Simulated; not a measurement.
# Lattice dynamics of TiPd (Pm-3m), part 2 of 2

How does TiPd (Pm-3m) vibrate, and is this structure a minimum?

DFT PBEsol, scalar-relativistic, plane waves, PAW; PAW set soft_1.

So far. Step 3 (Tight relaxation): The forces vanish by symmetry and the pressure is 0.000 GPa, within the tolerances set. The cell now holds 15.36 Å³/atom. The relaxed cell has a = 3.132 Å (conventional setting).

### Step 4. Modes at Γ

The zone centre comes first: it holds the modes that light can see, as far as symmetry allows. No field response is asked, since the mesh shows no gap.

The input, input.yaml:

```yaml
crystal:
  lattice:
    - [3.1319259469, 0.0, 0.0]
    - [0.0, 3.1319259469, 0.0]
    - [0.0, 0.0, 3.1319259469]
  atoms:
    - { symbol: Ti, position: [0.5, 0.5, 0.5] }
    - { symbol: Pd, position: [0.0, 0.0, 0.0] }
kpoints:
  mp_grid: { grid: [16, 16, 16] }
hamiltonian:
  xc: pbesol
  pseudopotentials: { kind: paw, paw: { folder: soft_1 }, xc_functional: pbe }
scf:
  occupations: { method: methfessel_paxton, width: 0.2 }
output:
  eigenvalues: true
phonons:
  method: dfpt
```

Started as:

```bash
$ dft run input.yaml --threads 4 --pin off --max-ram 10240MiB --backend cpu --events-out ev --progress --plain --runs-dir out
```

Numbers of over 12 decimals in the logs are rounded to 6 here.

The program printed:

```text
[...]
Crystal: 2 atoms, lattice volume = 30.721 Å³
Basis set: ecut = 420 eV, 619 PW (Γ), exchange–correlation on 48×48×48 points (8 copies of the dense FFT grid, shifted against one another)
Bands: 19, of which v1, the nominal top of the filled ones, is band 15 counted from 1 (14 counted from 0)
Symmetry: 48 space group operations
k-points: 405 of 4096 (irreducible under 8 space group operations, time reversal used)
[...]
SCF iter   1: F=—  HF=-9396.319339 eV  |F-HF|=—  |Δ(HF+E_count)|=         —  Δρ=6.30e-1  dr2=2.03e2  ethr=3.10e-3  ⟨swp⟩=5.0  Hψ=66407  notcnv=0
automatic band count: the SCF goes on with 23 bands, as 19 were too few: they end inside the smearing window of the response
[...]
SCF iter   2: F=—  HF=-9389.835360 eV  |F-HF|=—  |Δ(HF+E_count)|=    6.48e0  S|Δr|=    0.00e0  Δρ=5.09e-1  dr2=1.36e2  ethr=3.10e-3  ⟨swp⟩=2.0  Hψ=20591  notcnv=0  defer=479
[...]
SCF iter  12: F=-9381.565627 eV  HF=-9381.565627 eV  |F-HF|=0.00e0  |Δ(HF+E_count)|=  5.46e-12  S|Δr|=    0.00e0  Δρ=9.87e-8  dr2=4.40e-12  ethr=1.00e-12  ⟨swp⟩=3.1  Hψ=30485  notcnv=0
SCF 1 converged in 12 iterations: F = -9381.565627 eV  dr2 = 4.40e-12
[...]
DFPT response loops at Γ: preconditioner auto → Kerker (q_TF=auto, 2.718 Å⁻¹) (partly filled bands, converged f_vac=0.000); β = 1.00, the filter's whole step (`scf.mixing.beta` (0.50) is not read by the response loops under this deck's `scf.mixing.preconditioner`; to damp them name `kerker` or `kerker_dos`, under which they read `scf.mixing.beta`, and type it under 1.00, their step now; both keys bind the ground state too); Broyden in place of MSR1
SCF converged after 12 iterations
[...]
Free energy (F): -9381.565627 eV
[...]
Internal energy: -9381.564224 eV  (E = F + TS)
E sigma→0 (E₀):  -9381.565276 eV
Entropy (-TS):   -0.001403 eV (-0.702 meV/atom)
Fermi energy:    17.646558 eV
[...]
--- Band table (eV; the first three rows and the last of 405) ---
  k-point 0: bands = [... 11 lower, 14.4902, 14.4902, 14.4902, 18.1162, 18.1162, 19.9041, 19.9041, 19.9041, ... 4 higher]
  k-point 1: bands = [... 11 lower, 14.4772, 14.4772, 14.5044, 18.0698, 18.1332, 19.7977, 19.7977, 19.8806, ... 4 higher]
  k-point 2: bands = [... 11 lower, 14.4407, 14.4407, 14.5457, 17.9353, 18.1771, 19.5211, 19.5211, 19.8131, ... 4 higher]
  k-point 404: bands = [... 11 lower, 15.7014, 15.7014, 15.8320, 15.8320, 15.8320, 20.1053, 20.1053, 24.6982, ... 4 higher]
--- Phonons (Γ-DFPT): 2 representative perturbations + reference, on 405 of 4096 k-points (Σ response iterations 7) ---
  k mesh reduced under 8 symmetry operations, with k and −k counted as one. Each operation leaves every solved perturbation unchanged. A smaller set is not used because it would not reduce the number of displacements times k-points to solve
  ASR residual: 9.257e-5 → 0.000e0 eV/Å²; symmetrization residual: 5.618e-6 eV/Å²
  ASR residual per site (eV/Å²): 4.75e-7 9.26e-5
  Γ frequencies (cm⁻¹): 0.00 0.00 0.00 175.25 175.25 175.25
  non-analytic LO–TO correction: not included (Born effective charges unavailable; polar crystals: no LO–TO splitting at Γ)
```

Elapsed: 23 s, on 4 threads of Arm Neoverse V1, shared host; peak memory 1 GiB.

The column dr2 measures how far the density is from self-consistency, as an energy; F and HF (Harris–Foulkes) agree once it is small.

Numbers from this step:

* sum-rule residual before enforcement: 9.26e-5 eV/Å²
* point group: m-3m
* highest optical mode at the zone centre (no LO-TO term): 175.2 cm⁻¹
* lowest optical zone-centre mode: 175.2 cm⁻¹

Patterns of degenerate modes are one choice out of their space. The modes at Γ (shares of kinetic energy by element, %):

| mode | frequency (cm⁻¹) | symmetry | Ti % | Pd % |
| --- | --- | --- | --- | --- |
| 1 | 0.0 | acoustic | 31 | 69 |
| 2 | 0.0 | acoustic | 31 | 69 |
| 3 | 0.0 | acoustic | 31 | 69 |
| 4 | 175.2 | T1u | 69 | 31 |
| 5 | 175.2 | T1u | 69 | 31 |
| 6 | 175.2 | T1u | 69 | 31 |

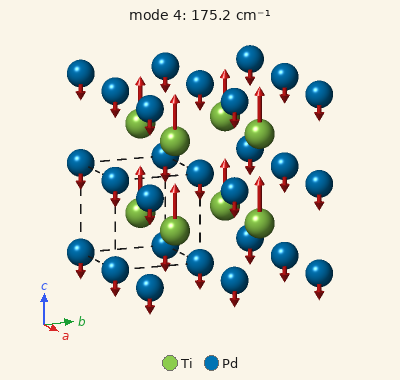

Displacement patterns of mode 4 at Γ; arrows are exaggerated. 2×2×2 cells are drawn. Some periodic images of atoms are drawn too.

Before it was imposed, the acoustic sum rule was missed by 9.3e-5 eV/Å². Small misses are needed for a sound result but don't prove that mesh and cutoff are converged. The lowest optical mode is real, 175 cm⁻¹.

### Step 5. Phonons on a q mesh

Stability and thermal properties need the whole zone. Linear response on a 4×4×4 q mesh gives force constants as far as a supercell of that size would.

input.yaml, as its differences from that of step 4:

```diff
@@ -19 +19,8 @@
   method: dfpt
+  qmesh: [4, 4, 4]
+  temperatures: { t_max: 1000, t_step: 50 }
+  qpath:
+    path:
+      - [[0.0, 0.0, 0.0], [0.0, 0.5, 0.0], [0.5, 0.5, 0.0], [0.0, 0.0, 0.0], [0.5, 0.5, 0.5], [0.0, 0.5, 0.0]]
+      - [[0.5, 0.5, 0.5], [0.5, 0.5, 0.0]]
+    npoints: 10
```

The program printed:

```text
[...]
Crystal: 2 atoms, lattice volume = 30.721 Å³
Basis set: ecut = 420 eV, 619 PW (Γ), exchange–correlation on 48×48×48 points (8 copies of the dense FFT grid, shifted against one another)
Bands: 19, of which v1, the nominal top of the filled ones, is band 15 counted from 1 (14 counted from 0)
Symmetry: 48 space group operations
k-points: 165 of 4096
[...]
SCF iter   1: F=—  HF=-9396.319330 eV  |F-HF|=—  |Δ(HF+E_count)|=         —  Δρ=6.30e-1  dr2=2.03e2  ethr=3.10e-3  ⟨swp⟩=5.0  Hψ=27094  notcnv=0
[...]
SCF iter  12: F=-9381.565627 eV  HF=-9381.565627 eV  |F-HF|=1.82e-12  |Δ(HF+E_count)|=  1.82e-12  S|Δr|=    0.00e0  Δρ=9.89e-8  dr2=4.42e-12  ethr=1.00e-12  ⟨swp⟩=3.1  Hψ=12396  notcnv=0
SCF 1 converged in 12 iterations: F = -9381.565627 eV  dr2 = 4.42e-12
[...]
SCF iter   1: F=—  HF=-9381.565627 eV  |F-HF|=—  |Δ(HF+E_count)|=         —  Δρ=2.60e-7  dr2=3.15e-11  ethr=9.75e-9  ⟨swp⟩=2.8  Hψ=21142  notcnv=0
eigensolver tolerance schedule: the retry pair's looser diagonalisation over-reported the residual by 92755.55 of it (diagonalisation noise at 0.41 of the residual, at the tolerance the schedule requests for it); recorded, not acted on — ethr = c·dr2/N_el stays at c = 1.0e-1
[...]
SCF iter   2: F=-9381.565627 eV  HF=-9381.565627 eV  |F-HF|=5.46e-12  |Δ(HF+E_count)|=   2.97e-9  S|Δr|=    0.00e0  Δρ=1.13e-7  dr2=4.61e-12  ethr=1.00e-12  ⟨swp⟩=1.7  Hψ=9967  notcnv=0
SCF 2 converged in 2 iterations: F = -9381.565627 eV  dr2 = 4.61e-12
phonons: the bands overlap, so this run is a metal and interpolates without the dipole-dipole term. If the crystal is really an insulator or semiconductor, its LO-TO splitting is missing
NSCF: frozen V_eff on 165 k-points
WARN: eigensolver did not converge in 8 slots of this pass, the one above among them; of largest residual over every band (k=82): 1 band(s) unlocked (lowest unlocked band 22, counted from 0; max residual 6.38e-5 eV among the unlocked bands, 6.38e-5 eV over every band); of lowest unlocked band (k=1): band 22
[...]
DFPT response loops at q = (0, 0, 0) (fractional): preconditioner auto → Kerker (q_TF=auto, 2.718 Å⁻¹) (partly filled bands, converged f_vac=0.000); β = 1.00, the filter's whole step (`scf.mixing.beta` (0.50) is not read by the response loops under this deck's `scf.mixing.preconditioner`; to damp them name `kerker` or `kerker_dos`, under which they read `scf.mixing.beta`, and type it under 1.00, their step now; both keys bind the ground state too); Broyden in place of MSR1
[...]
SCF converged after 12 iterations
[...]
Free energy (F): -9381.565627 eV
[...]
Internal energy: -9381.564224 eV  (E = F + TS)
E sigma→0 (E₀):  -9381.565276 eV
Entropy (-TS):   -0.001403 eV (-0.702 meV/atom)
Fermi energy:    17.646558 eV
[...]
--- Band table (eV; the first three rows and the last of 165) ---
  k-point 0: bands = [... 11 lower, 14.4902, 14.4902, 14.4902, 18.1162, 18.1162, 19.9041, 19.9041, 19.9041, ... 4 higher]
  k-point 1: bands = [... 11 lower, 14.4772, 14.4772, 14.5044, 18.0698, 18.1332, 19.7977, 19.7977, 19.8806, ... 4 higher]
  k-point 2: bands = [... 11 lower, 14.4407, 14.4407, 14.5457, 17.9353, 18.1771, 19.5211, 19.5211, 19.8131, ... 4 higher]
  k-point 164: bands = [... 11 lower, 15.7014, 15.7014, 15.8320, 15.8320, 15.8320, 20.1053, 20.1053, 24.6982, ... 4 higher]
--- Phonons (Γ-DFPT): 2 representative perturbations + reference (Σ response iterations 7) ---
  ASR residual: 1.083e-4 → 0.000e0 eV/Å²; symmetrization residual: 5.378e-7 eV/Å²
  ASR residual per site (eV/Å²): 1.55e-5 1.08e-4
  Γ frequencies (cm⁻¹): 0.00 0.00 0.00 175.25 175.25 175.25
--- Phonons (arbitrary-q DFPT): 10 irreducible q on the 4×4×4 mesh ---
  q = [0.0000, 0.0000, 0.0000] (star 1, of the zone-centre solve; hermiticity 2.88e-7, symmetrization 3.75e-12): -0.00 -0.00 0.00 175.25 175.25 175.25
  q = [0.0000, 0.0000, 0.2500] (star 6, 4 solved perturbations in 4032 linear systems a pass and spin channel, the states on 1296 of 4096 k-point pairs; hermiticity 3.79e-7, symmetrization 7.14e-13): 54.46 54.46 70.66 171.48 171.48 181.88
[...]
q = [0.0000, 0.2500, -0.5000] (star 12, 6 solved perturbations on 1296 of 4096 k-point pairs; hermiticity 2.48e-7, symmetrization 5.58e-14): -65.66 -44.35 72.14 160.16 199.64 245.20
[...]
sum rule: each row above includes the acoustic sum rule's correction from the zone centre's row sums; it moved no ω² by more than (0.53 cm⁻¹)²
  mesh force constants: q→R imaginary residual 4.00e-18; ASR residual 1.083e-4 → 0.000e0 eV/Å²; symmetrization residual 2.442e-15 eV/Å²
  interpolated dispersion: 62 rows × 6 modes
  density of states and harmonic sums: on the 20×20×20 q-mesh, interpolated from the force constants of a 4×4×4 supercell (no non-analytic term)
  largest difference from the sums on the solved wave vectors: F 3.47e-2 eV, S 4.48e-5 and C_V 1.04e-5 eV/K
  zero-point energy: 0.040899 eV/cell   skipped modes (ω ≤ 0): 410, of them read as no rigid motion or as one in doubt: 407 (1.523e0 modes/cell left out, lowest -89.90 cm⁻¹)   left out of the sums: 2.54e-1 of the cell's modes: C_V's classical limit lies that fraction below 3 k_B per atom; for a crystal, a wire or a layer, F and S can be off by more, and a phonons.interpolated_qmesh denser along its periods is the remedy for the sampling
```

It took 11 min on 4 threads; peak memory 3.7 GiB.

Numbers from this step:

| Property | Result |
| --- | --- |
| sum-rule residual before enforcement | 1.08e-4 eV/Å² |
| lowest frequency on the path | -89.04 cm⁻¹ |
| highest frequency on the path or at a solved wavevector | 245.6 cm⁻¹ |
| lowest mode on the q mesh (acoustic modes at Γ apart) | -86.62 cm⁻¹ |

Frequencies (cm⁻¹) solved at each irreducible wavevector; negative means imaginary. Frequencies by wavevector, by row:

| q in reciprocal lattice units | star | mode 1 | mode 2 | mode 3 | mode 4 | mode 5 | mode 6 |
| --- | --- | --- | --- | --- | --- | --- | --- |
| 0 0 0 | 1 | 0 | 0 | 0 | 175.2 | 175.2 | 175.2 |
| 0 0 0.25 | 6 | 54.5 | 54.5 | 70.7 | 171.5 | 171.5 | 181.9 |
| 0 0 -0.5 | 3 | 78.1 | 84.5 | 84.5 | 166.8 | 166.8 | 242.8 |
| 0 0.25 0.25 | 12 | -67 | 23.8 | 66.8 | 160.8 | 189.7 | 190.4 |
| 0 0.25 -0.5 | 12 | -65.7 | -44.4 | 72.1 | 160.2 | 199.6 | 245.2 |
| 0 -0.5 -0.5 | 3 | -84.8 | -84.8 | 42.8 | 158.1 | 238.3 | 238.3 |
| 0.25 0.25 0.25 | 8 | -86.6 | -23.3 | -23.3 | 181.5 | 181.5 | 192.2 |
| 0.25 0.25 -0.5 | 12 | -74.1 | -52.5 | 64.3 | 174.9 | 184.8 | 237.4 |
| 0.25 -0.5 -0.5 | 6 | -45.4 | -45.4 | 45.1 | 161.1 | 228.2 | 228.2 |
| -0.5 -0.5 -0.5 | 1 | 50.7 | 50.7 | 50.7 | 210.4 | 210.4 | 210.4 |

Interpolated from a 4×4×4 q mesh. Phonon branches along the path, in cm⁻¹:

| point | branch 1 | branch 2 | branch 3 | branch 4 | branch 5 | branch 6 |
| --- | --- | --- | --- | --- | --- | --- |
| Γ | 0 | 0 | 0 | 175 | 175 | 175 |
| X | 78 | 84 | 84 | 167 | 167 | 243 |
| M | -85 | -85 | 43 | 158 | 238 | 238 |
| Γ | 0 | 0 | 0 | 175 | 175 | 175 |
| R | 51 | 51 | 51 | 210 | 210 | 210 |
| X | 78 | 84 | 84 | 167 | 167 | 243 |
| jump to R | 51 | 51 | 51 | 210 | 210 | 210 |
| M | -85 | -85 | 43 | 158 | 238 | 238 |

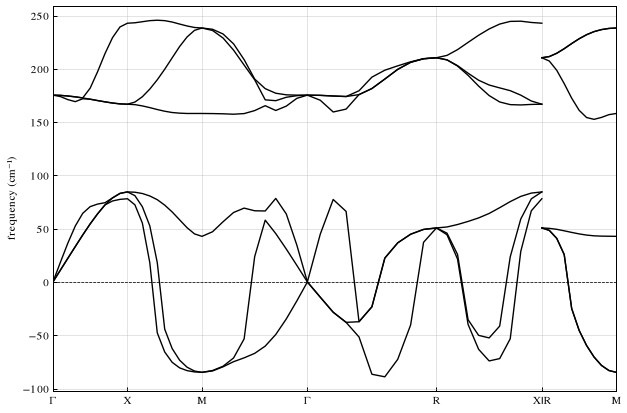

Phonon branches along the path.

The phonon density of states has structure finer than the step of the table below, so its rows give means over 20 cm⁻¹, whole bins alone (the curve runs from -92.5 to 248 cm⁻¹). Peaks (cm⁻¹: height): -77.5: 0.0405, 52.5: 0.0398, 167.5: 0.0645.

Tetrahedra on a 20×20×20 mesh, mean over bins of 5 cm-1. Interpolated from a 4×4×4 q mesh. The phonon density of states by wavenumber; means over each step:

| wavenumber (cm⁻¹) | phonon density of states (1/cm⁻¹/cell) |
| --- | --- |
| -80 | 0.0231 |
| -60 | 0.0261 |
| -40 | 0.0177 |
| -20 | 0.00685 |
| 0 | 0.00523 |
| 20 | 0.00628 |
| 40 | 0.0147 |
| 60 | 0.0348 |
| 80 | 0.0150 |
| 100 | 0 |
| 120 | 0 |
| 140 | 2.3e-4 |
| 160 | 0.0417 |
| 180 | 0.0375 |
| 200 | 0.0239 |
| 220 | 0.0264 |

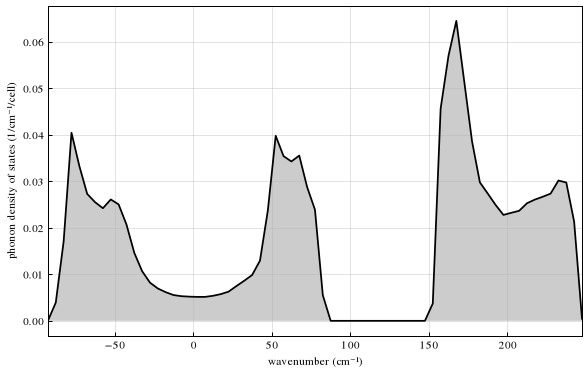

Phonon density of states, plotted against wavenumber.

The partial phonon density of states has structure finer than the step of the table below, so its rows give means over 20 cm⁻¹, whole bins alone (the curve runs from -99.9 to 262 cm⁻¹). Peaks (cm⁻¹: height): Pd -77.1: 0.0313, -52.1: 0.0259, 54.9: 0.0354, 173.3: 0.0084; Ti 166.4: 0.0585, 207.4: 0.0262, 223.3: 0.0313, 234.7: 0.0305.

Phonopy on the run's constants, 19x19x19 mesh, Gaussian sigma 2.6 cm-1. Interpolated from a 4×4×4 q mesh. The partial phonon density of states by wavenumber; means over each step; values in 1/cm⁻¹/cell:

| wavenumber (cm⁻¹) | Pd | Ti |
| --- | --- | --- |
| -80 | 0.0196 | 0.00412 |
| -60 | 0.0225 | 0.00419 |
| -40 | 0.0153 | 0.00262 |
| -20 | 0.00703 | 0.00111 |
| 0 | 0.00137 | 2.0e-4 |
| 20 | 0.00432 | 8.5e-4 |
| 40 | 0.0146 | 0.00153 |
| 60 | 0.0331 | 0.00167 |
| 80 | 0.0152 | 3.8e-4 |
| 100 | 8.0e-6 | 0 |
| 120 | 0 | 0 |
| 140 | 9.0e-7 | 1.6e-4 |
| 160 | 0.00273 | 0.0399 |
| 180 | 0.00615 | 0.0307 |
| 200 | 0.00322 | 0.0210 |
| 220 | 0.00266 | 0.0226 |
| 240 | 0.00196 | 0.0188 |

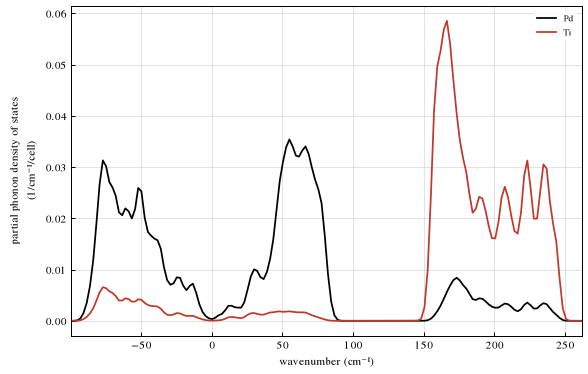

Partial phonon density of states, plotted against wavenumber.

Second derivatives of the energy by pair, one row for each kind of neighbour of each atom listed. Each entry sums the pair over the periodic images of the supercell that the q mesh stands for, and in a polar crystal it holds the long-range dipole part too. Force constants by pair, by row:

| atom | neighbour | distance (Å) | third of the trace (eV/Å²) | along the pair's line (eV/Å²) |
| --- | --- | --- | --- | --- |
| Ti1 | itself | 0 | 5.879 | – |
| Ti1 | Pd | 2.712 | -0.3406 | -1.938 |
| Ti1 | Ti | 3.132 | -0.3036 | -1.145 |
| Ti1 | Ti | 4.429 | -0.0708 | -0.1069 |
| Ti1 | Pd | 5.194 | -0.0469 | -0.151 |
| Ti1 | Ti | 5.425 | -0.0539 | -0.1663 |
| Ti1 | Ti | 6.264 | 0.2751 | 0.7771 |
| Ti1 | Pd | 6.826 | 7.00e-4 | -0.0179 |
| Ti1 | Ti | 7.003 | 0.024 | 0.0176 |
| Pd2 | itself | 0 | 1.679 | – |
| Pd2 | Ti | 2.712 | -0.3406 | -1.938 |
| Pd2 | Pd | 3.132 | 0.2397 | 0.2916 |
| Pd2 | Pd | 4.429 | 0.0251 | 0.1335 |
| Pd2 | Ti | 5.194 | -0.0469 | -0.151 |
| Pd2 | Pd | 5.425 | -0.0337 | -0.0871 |
| Pd2 | Pd | 6.264 | 0.1207 | 0.299 |
| Pd2 | Ti | 6.826 | 7.00e-4 | -0.0179 |
| Pd2 | Pd | 7.003 | 0.0157 | 0.0348 |

Symmetry leaves 10 wavevectors to solve. The lowest mode among them, the acoustic zeros apart, lies at q = (0.25, 0.25, 0.25) and is imaginary, 86.6i cm⁻¹, so the energy falls along it.

### Step 6. Isotope substitution, element Pd, natural mass 106.42 amu

An isotope changes the mass and not the force constants, so no new electronic calculation is needed; the shifts show which modes move this element.

The same force constants with the mass of Pd changed from 106.420 to 109.905 u (phonopy, no LO-TO term). Both lists are sorted by frequency; levels can cross, so a row need not hold one and the same mode. Modes under 3 cm⁻¹ are left out. Isotope shifts, by row:

| q | rank | natural mass (cm⁻¹) | changed mass (cm⁻¹) |
| --- | --- | --- | --- |
| 0 0 0 | 4 | 175.2 | 174.4 |
| 0 0 0 | 5 | 175.2 | 174.4 |
| 0 0 0 | 6 | 175.2 | 174.4 |
| 0 0 0.25 | 1 | 54.46 | 53.75 |
| 0 0 0.25 | 2 | 54.46 | 53.75 |
| 0 0 0.25 | 3 | 70.66 | 69.57 |
| 0 0 0.25 | 4 | 171.5 | 171 |
| 0 0 0.25 | 5 | 171.5 | 171 |
| 0 0 0.25 | 6 | 181.9 | 181.8 |
| 0 0 -0.5 | 1 | 78.08 | 76.83 |
| 0 0 -0.5 | 2 | 84.52 | 83.17 |
| 0 0 -0.5 | 3 | 84.52 | 83.17 |
| 0 0 -0.5 | 4 | 166.8 | 166.8 |
| 0 0 -0.5 | 5 | 166.8 | 166.8 |
| 0 0 -0.5 | 6 | 242.8 | 242.8 |
| 0 0.25 0.25 | 1 | -67.04 | -66.2 |
| 0 0.25 0.25 | 2 | 23.81 | 23.46 |
| 0 0.25 0.25 | 3 | 66.76 | 65.79 |
| 0 0.25 0.25 | 4 | 160.8 | 160.5 |
| 0 0.25 0.25 | 5 | 189.7 | 189.4 |
| 0 0.25 0.25 | 6 | 190.4 | 189.8 |

A mode of this element alone would shift by -1.60 %. The highest zone-centre frequency without the field goes from 175.2 to 174.4 cm⁻¹ (-0.5 %). The product of the frequency ratios over all optical modes at Γ is 0.985; the product rule, (m/m′)^(3k/2) (M′/M)^(3/2) with k = 1 such atoms and M the mass of the cell, gives 0.985.

### Step 7. Isotope substitution, element Ti, natural mass 47.867 amu

The same for Ti, from 47.87 to 49.94 u.

The same force constants with the mass of Ti changed from 47.867 to 49.945 u (phonopy, no LO-TO term). Both lists are sorted by frequency; levels can cross, so a row need not hold one and the same mode. Modes under 3 cm⁻¹ are left out. Isotope shifts, by row:

| q | rank | natural mass (cm⁻¹) | changed mass (cm⁻¹) |
| --- | --- | --- | --- |
| 0 0 0 | 4 | 175.2 | 172.7 |
| 0 0 0 | 5 | 175.2 | 172.7 |
| 0 0 0 | 6 | 175.2 | 172.7 |
| 0 0 0.25 | 1 | 54.46 | 54.23 |
| 0 0 0.25 | 2 | 54.46 | 54.23 |
| 0 0 0.25 | 3 | 70.66 | 70.61 |
| 0 0 0.25 | 4 | 171.5 | 168.6 |
| 0 0 0.25 | 5 | 171.5 | 168.6 |
| 0 0 0.25 | 6 | 181.9 | 178.2 |
| 0 0 -0.5 | 1 | 78.08 | 78.08 |
| 0 0 -0.5 | 2 | 84.52 | 84.52 |
| 0 0 -0.5 | 3 | 84.52 | 84.52 |
| 0 0 -0.5 | 4 | 166.8 | 163.3 |
| 0 0 -0.5 | 5 | 166.8 | 163.3 |
| 0 0 -0.5 | 6 | 242.8 | 237.7 |
| 0 0.25 0.25 | 1 | -67.04 | -66.72 |
| 0 0.25 0.25 | 2 | 23.81 | 23.76 |
| 0 0.25 0.25 | 3 | 66.76 | 66.62 |
| 0 0.25 0.25 | 4 | 160.8 | 157.7 |
| 0 0.25 0.25 | 5 | 189.7 | 186.1 |
| 0 0.25 0.25 | 6 | 190.4 | 187.3 |

A mode of this element alone would shift by -2.10 %. The highest zone-centre frequency without the field goes from 175.2 to 172.7 cm⁻¹ (-1.4 %). The product of the frequency ratios over all optical modes at Γ is 0.957; the product rule, (m/m′)^(3k/2) (M′/M)^(3/2) with k = 1 such atoms and M the mass of the cell, gives 0.957.

### Step 8. Results

- space group after relaxation (within 0.01 Å): Pm-3m
- volume per atom: 15.4 Å³
- electronic character: no gap on this mesh
- highest optical mode at the zone centre (no LO-TO term): 175 cm⁻¹
- lowest optical zone-centre mode: 175 cm⁻¹
- lowest mode on the q mesh (acoustic modes at Γ apart): -86.6 cm⁻¹
- highest frequency on the path or at a solved wavevector: 246 cm⁻¹
- imaginary modes on the 4×4×4 q mesh: yes

In words: Modes are clearly imaginary (beyond 10i cm⁻¹) at 6 of the 10 irreducible wavevectors, most at q = (0.25, 0.25, 0.25) (86.6i cm⁻¹), so this structure is not a minimum of the energy. The optical modes at Γ form one degenerate level at 175 cm⁻¹. The highest mode in this list at Γ, 175.2 cm⁻¹, has its largest share on Ti (69 % of the kinetic energy). With no gap, or one that is small against the smearing, the frequencies hang on the k mesh and the smearing, most of all near Kohn anomalies. The PAW files were made for PBE and serve the other functionals too. A phonon run warned that its eigensolver left some bands unconverged in a pass. These are harmonic frequencies at zero temperature: anharmonic shifts, linewidths and thermal expansion are left out.

[Logs are printed without paths, hosts, clocks, repeated set-up lines and the standing remarks that a program may print on its own settings, such as how far it seeks lower states.]

[Hosts, paths, dates, database ids (printed as entryN), source tags and the programs' standing remarks are cut or masked in the printed files.]
